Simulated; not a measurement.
# TlF: simulated valence spectra at two photon energies

TlF (space group Pbcm, No. 57), a = 6.096 Å, b = 5.489 Å and c = 5.183 Å. Calculated with the r²SCAN functional (a plane-wave cutoff of 500 eV and 6 × 6 × 6 k-points); the density of states was taken on 8 × 8 × 8 k-points. Each shell's density of states is weighted with its atomic cross section and broadened (Gaussian of 0.1 eV, Lorentzian of 0.05 eV growing by 0.08 eV per eV of depth).

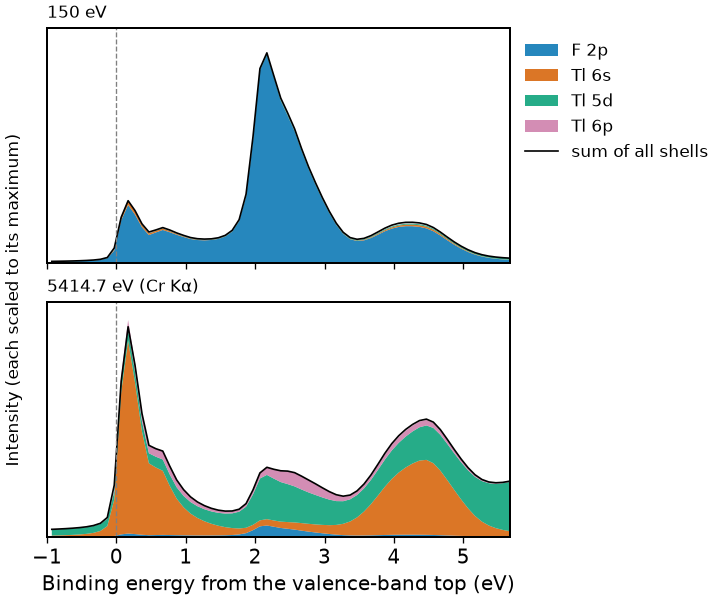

At 150 eV the plotted intensity is nearly all F 2p (96 %). At 5414.7 eV the plotted intensity is a mix of Tl 6s (50 %) and Tl 5d (37 %). The share of Tl 6s grows the most on going to the higher photon energy. Between 150 and 5414.7 eV the cross section per electron falls by a factor of 160000 for F 2p and of 190 for Tl 6s. Another strong line lies outside the plot: Tl 5d at 9.2 eV. Measured levels of such inner shells lie deeper. Spin–orbit coupling, left out here, splits the Tl 5d line. With the lifetime broadening chosen here, its tail reaches into the plot and counts in the shares.

Kohn–Sham levels stand in for ionisation energies here, which is an approximation. Spin–orbit coupling is left out. It splits the 6p states of Tl by over 1 eV, so the real states there look different. The Tl 5d level splits in two as well.

The run (SCF, fields at the nuclei and DOS, r2SCAN, TlF, 8 atoms, k-mesh 6×6×6, cutoff 500 eV, dense mesh 8×8×8) took 43 s on 4 threads of Arm Neoverse V1, shared host.
